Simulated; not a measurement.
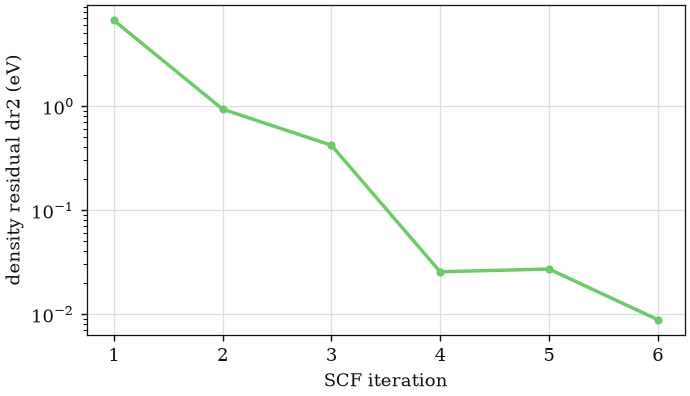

The plot shows the SCF iterations of a calculation: density residual dr2.

Program: an electronic-structure code.

```
crystal:
  lattice:
    - [4.1086139334, 0.0, 0.0]
    - [-2.0543069667, 3.5581640406, 0.0]
    - [0.0, 0.0, 4.1127776717]
  atoms:
    - { symbol: Gd, position: [0.6666666667, 0.3333333333, 0.0], spin: 7.83, spin_axis: [1.0, 0.0, 0.0] }
    - { symbol: Si, position: [0.0, 0.0, 0.5] }
    - { symbol: Zn, position: [0.3333333333, 0.6666666667, 0.5] }
basis:
  ecutwfc: 420
  ecutrho_ratio: 4
kpoints:
  mp_grid: { grid: [8, 8, 8] }
hamiltonian:
  xc: lda
  hubbard: { sites: [{ species: Gd, l: f, u_eff: 7.0 }] }
scf:
  occupations: { method: gaussian, width: 0.05 }
  lower_state_search: "off"
output:
  forces: true
  stress: false
  eigenvalues: true
  populations: true
  hubbard: { sites: [{ species: Gd, l: f }] }
magnetization:
  noncollinear: true
  spin_orbit: false
  spin_spiral: { q: [0.125, 0.0, 0.0] }
```

Launched with:
```bash
dft run input.yaml --threads 4 --pin off --max-ram 9216MiB --backend cpu --events-out ev --progress --plain --runs-dir out
```

**How did this run end?**

It did not finish: the time limit cut it off after 6 iterations. The residual goes from 7 at the first step to 9 × 10⁻³ at the last.

Time and hardware: the LDA+U single point behind this (3 atoms in its input) was stopped at its time limit after 94 s of wall time on 4 threads of Arm Neoverse V1, with a peak memory of 3.2 GiB. The host was shared, so the time is rough. The program was a development build.
